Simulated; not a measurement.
# LuN (Fm-3m): Grüneisen parameters, part 2 of 2

Aim: how the phonons of LuN (Fm-3m) shift with volume, and the thermal expansion that follows.

DFT PBEsol, scalar-relativistic, plane waves, PAW; PAW set soft_1.

So far, highest frequency on the path or at a solved wavevector (cm⁻¹): step 2 (phonons on a q mesh) 601; step 4 (phonons at the other volume, volume ratio 0.97) 618.

## (5) Relaxing at another volume, volume ratio 1.03

The volume is scaled by 1.03 and held; symmetry leaves nothing to relax, so this is a single point. The modes can then be followed against volume.

input.yaml reads:

```yaml
crystal:
  lattice:
    - [0.0, 2.3741506157, 2.3741506157]
    - [2.3741506157, 0.0, 2.3741506157]
    - [2.3741506157, 2.3741506157, 0.0]
  atoms:
    - { symbol: Lu, position: [0.0, 0.0, 0.0] }
    - { symbol: "N", position: [0.5, 0.5, 0.5] }
kpoints:
  mp_grid: { grid: [16, 16, 16] }
hamiltonian:
  xc: pbesol
  pseudopotentials: { kind: paw, paw: { folder: soft_1 }, xc_functional: pbe }
scf:
  occupations: { method: methfessel_paxton, width: 0.2 }
output:
  forces: true
  stress: true
  eigenvalues: true
```

Launch:

```
$ dft run input.yaml --threads 4 --pin off --max-ram 10240MiB --backend cpu --events-out ev --progress --plain --runs-dir out
```

Numbers of over 12 decimals in the logs are rounded to 6 here.

The log of the run:

```text
[...]
Crystal: 2 atoms, lattice volume = 26.764 Å³
Basis set: ecut = 420 eV, 531 PW (Γ), exchange–correlation on 48×48×48 points (8 copies of the dense FFT grid, shifted against one another)
Bands: 19, of which v1, the nominal top of the filled ones, is band 15 counted from 1 (14 counted from 0)
Symmetry: 48 space group operations
[...]
k-points: 145 of 4096
[...]
--- Band table (eV; the first three rows and the last of 145) ---
  k-point 0: bands = [... 11 lower, 13.4784, 16.7205, 16.7205, 16.7205, 19.8180, 19.8180, 19.8180, 20.0519]
  k-point 1: bands = [... 11 lower, 13.4786, 16.3803, 16.5520, 16.5520, 19.8525, 19.9364, 19.9364, 20.3727]
  k-point 2: bands = [... 11 lower, 13.4791, 15.6373, 16.1359, 16.1359, 19.9143, 20.2628, 20.2628, 21.1367]
  k-point 144: bands = [... 11 lower, 13.4695, 14.2390, 14.3994, 14.3994, 20.8518, 20.8518, 24.8467, 25.4927]
[key lines of the parts left out:]
SCF converged after 9 iterations
Free energy (F): -14994.431508 eV
Fermi energy:    16.645474 eV
P = ⅓ Tr σ = -5.1218 GPa (-51.218 kbar)
```

The job ended after 1.6 s (4 threads of Arm Neoverse V2, shared host; peak memory 0.37 GiB).

This step gave:

| Quantity | Value |
| --- | --- |
| pressure | -5.122 GPa |
| volume per atom | 13.38 Å³ |

The run ends at a pressure of -5.12 GPa.

## (6) Phonons at the other volume, volume ratio 1.03

The phonons are repeated at this volume on the same k and q meshes.

Changes to input.yaml since step 5:

```diff
@@ -16,4 +16,11 @@
 output:
-  forces: true
-  stress: true
   eigenvalues: true
+phonons:
+  method: dfpt
+  qmesh: [4, 4, 4]
+  temperatures: { t_max: 1000, t_step: 50 }
+  qpath:
+    path:
+      - [[0.0, 0.0, 0.0], [0.5, 0.0, 0.5], [0.625, 0.25, 0.625]]
+      - [[0.375, 0.375, 0.75], [0.0, 0.0, 0.0], [0.5, 0.5, 0.5], [0.5, 0.25, 0.75], [0.5, 0.0, 0.5]]
+    npoints: 10
```

The log of the run:

```text
[...]
Crystal: 2 atoms, lattice volume = 26.764 Å³
Basis set: ecut = 420 eV, 531 PW (Γ), exchange–correlation on 48×48×48 points (8 copies of the dense FFT grid, shifted against one another)
Bands: 19, of which v1, the nominal top of the filled ones, is band 15 counted from 1 (14 counted from 0)
Symmetry: 48 space group operations
k-points: 145 of 4096
[...]
k-point 144: bands = [... 11 lower, 13.4698, 14.2391, 14.3994, 14.3994, 20.8519, 20.8519, 24.8468, 25.4928]
[...]
ASR residual: 3.695e-5 → 0.000e0 eV/Å²; symmetrization residual: 1.957e-6 eV/Å²
  ASR residual per site (eV/Å²): 1.48e-5 3.69e-5
  Γ frequencies (cm⁻¹): 0.00 0.00 0.00 207.58 207.58 207.58
--- Phonons (arbitrary-q DFPT): 8 irreducible q on the 4×4×4 mesh ---
[...]
interpolated dispersion: 62 rows × 6 modes
[...]
[key lines of the parts left out:]
SCF converged after 12 iterations
Free energy (F): -14994.431508 eV
Fermi energy:    16.645528 eV
```

It took 7.3 min on 4 threads; peak memory 5.2 GiB; 28 min of CPU time.

Numbers from this step:

```
sum-rule residual before enforcement                    : 3.69e-5 eV/Å²
highest frequency on the path or at a solved wavevector : 583.8 cm⁻¹
mean frequency                                          : 277.3 cm⁻¹
Debye temperature (second moment)                       : 593 K
logarithmic mean frequency                              : 228.8 cm⁻¹
highest optical mode at the zone centre (no LO-TO term) : 207.6 cm⁻¹
lowest optical zone-centre mode                         : 207.6 cm⁻¹
lowest mode on the q mesh (acoustic modes at Γ apart)   : 76.5 cm⁻¹
zero-point energy per atom                              : 51.56 meV
heat capacity at 300 K                                  : 20.96 J/(mol atoms K)
vibrational entropy at 300 K                            : 24.83 J/(mol atoms K)
```

Frequencies (cm⁻¹) solved at each irreducible wavevector; negative means imaginary. Frequencies by wavevector, by row:

```tsv
q in reciprocal lattice units	star	mode 1	mode 2	mode 3	mode 4	mode 5	mode 6
0 0 0	1	0	0	0	207.6	207.6	207.6
0 0 0.25	8	76.5	76.5	152.4	340.7	340.7	546.2
0 0 -0.5	4	99.5	99.5	218.9	406.8	406.8	567.4
0 0.25 0.25	6	93.1	93.1	140.7	298.3	298.3	528.9
0 0.25 -0.5	24	111.9	129.8	182.9	372.3	423	508.3
0 0.25 -0.25	12	97.5	127.3	182.7	388.4	408.7	540.3
0 -0.5 -0.5	3	116.7	116.7	168.6	305	305	467.7
0.25 -0.5 -0.25	6	148.7	150.1	150.1	425.8	425.8	462.8
```

The highest optical mode at the zone centre (no LO-TO term) is 207.6 cm⁻¹, -27.7 cm⁻¹ against the base run.

## (7) Grüneisen parameters

The Grüneisen parameter of a mode is minus the logarithmic change of its frequency with volume, −d ln ω / d ln V; weighted by heat capacity it gives the expansion.

Numbers from this step:

* bulk modulus: 184.6 GPa

Phonon branches along the path, in cm⁻¹:

```tsv
point	branch 1	branch 2	branch 3	branch 4	branch 5	branch 6
Γ	0	0	0	235	235	235
X	126	126	180	323	323	485
U	127	167	170	400	458	484
jump to K	127	167	170	400	458	484
Γ	0	0	0	235	235	235
L	107	107	226	429	429	586
W	156	159	159	444	444	484
X	126	126	180	323	323	485
```

The same for volume x 0.97:

```tsv
point	branch 1	branch 2	branch 3	branch 4	branch 5	branch 6
Γ	0	0	0	262	262	262
X	134	134	190	342	342	502
U	135	176	177	421	477	504
K	135	176	177	421	477	504
Γ	0	0	0	262	262	262
L	115	115	233	453	453	606
W	163	168	168	463	463	506
X	134	134	190	342	342	502
```

The same for volume x 1.03:

```tsv
point	branch 1	branch 2	branch 3	branch 4	branch 5	branch 6
Γ	0	0	0	208	208	208
X	117	117	169	305	305	468
U	119	157	163	380	440	465
K	119	157	163	380	440	465
Γ	0	0	0	208	208	208
L	100	100	219	407	407	567
W	149	150	150	426	426	463
X	117	117	169	305	305	468
```

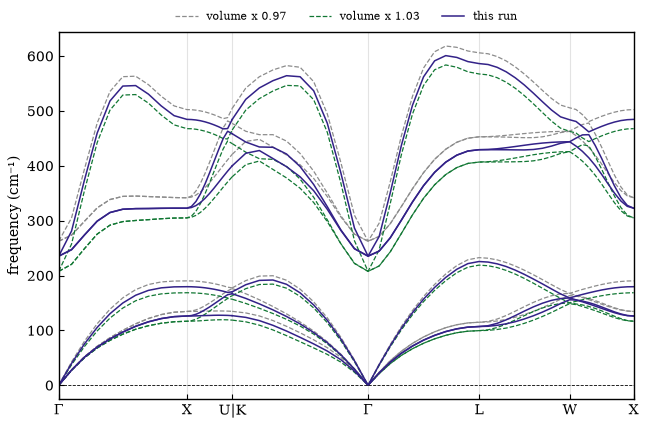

Phonon branches along the path; dashed: volume x 0.97 and volume x 1.03.

Mode Grueneisen parameter -dln(w)/dln(V), modes matched by rank; at Γ the acoustic branches take the value of a neighbouring point of the path. Mode grüneisen parameters along the path, in :

```tsv
point	branch 1	branch 2	branch 3	branch 4	branch 5	branch 6
Γ	0.42	0.42	2.17	3.91	3.91	3.91
X	2.38	2.38	2.01	1.89	1.89	1.19
U	2.11	1.94	1.39	1.70	1.34	1.35
jump to K	2.11	1.94	1.39	1.70	1.34	1.35
Γ	2.79	0.51	1.27	3.91	3.91	3.91
L	2.38	2.38	1.01	1.78	1.78	1.09
W	1.56	1.83	1.83	1.39	1.39	1.48
X	2.38	2.38	2.01	1.89	1.89	1.19
```

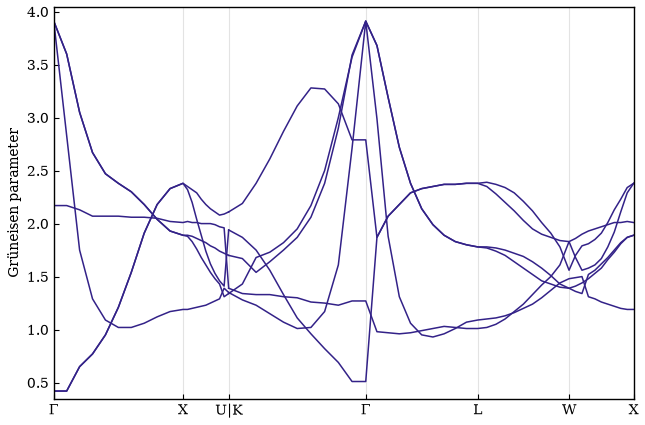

Mode grüneisen parameters along the path.

(dS/dlnV)/C_V. Table of thermodynamic Grueneisen parameter by temperature:

```tsv
temperature (K)	thermodynamic Grueneisen parameter
50	1.93
100	1.85
150	1.80
200	1.77
250	1.75
300	1.74
350	1.73
400	1.72
450	1.72
500	1.72
550	1.71
600	1.71
650	1.71
700	1.71
750	1.71
800	1.71
850	1.71
900	1.71
950	1.71
1000	1.71
```

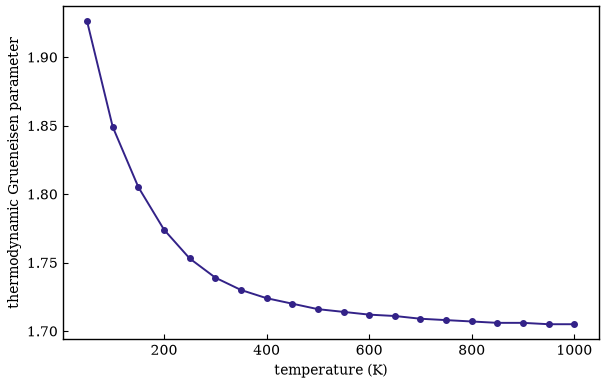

Thermodynamic Grueneisen parameter, plotted against temperature.

Gamma C_V/(B V) at the static volume. The volume expansion by temperature:

```tsv
temperature (K)	volume expansion (1e-6/K)
50	5.66
100	12.9
150	17.8
200	21.1
250	23.4
300	24.9
350	25.9
400	26.6
450	27.2
500	27.5
550	27.9
600	28.1
650	28.3
700	28.4
750	28.5
800	28.6
850	28.7
900	28.8
950	28.8
1000	28.9
```

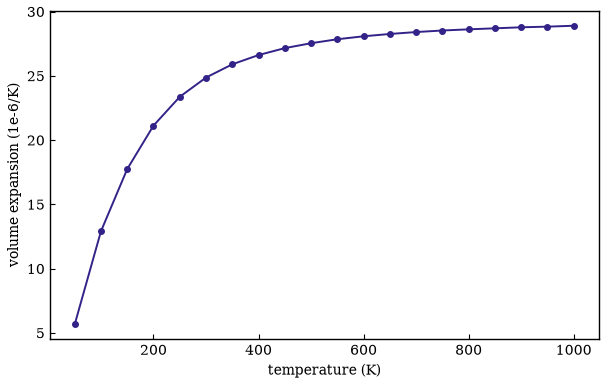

Volume expansion against temperature.

## (8) Outcome

| Quantity | Value |
| --- | --- |
| bulk modulus | 185 GPa |
| thermodynamic Grüneisen parameter at 300 K | 1.739 |
| volume expansion at 300 K, estimated | 24.87 × 10⁻⁶ K⁻¹ |

**Reading.** By this estimate the volume grows by 24.9 × 10⁻⁶ per kelvin at 300 K. The highest optical mode at Γ goes from 263 to 208 cm⁻¹ as the cell grows, a Grüneisen parameter of 3.91. Mode parameters on the path run from 0.42 to 3.9, with a median of 1.8. Branches are matched by rank, so values near crossings are rough. The expansion is the Grüneisen estimate at the static volume, with the static bulk modulus. With no gap, or one that is small against the smearing, the frequencies hang on the k mesh and the smearing, most of all near Kohn anomalies. Spin-orbit coupling is left out, which can matter for the heavy elements here. The PAW files were made for PBE and serve the other functionals too. A phonon run warned that its eigensolver left some bands unconverged in a pass.

[Logs are printed without paths, hosts, clocks, repeated set-up lines and the standing remarks that a program may print on its own settings, such as how far it seeks lower states.]

[Hosts, paths, dates, database ids (printed as entryN), source tags and the programs' standing remarks are cut or masked in the printed files.]
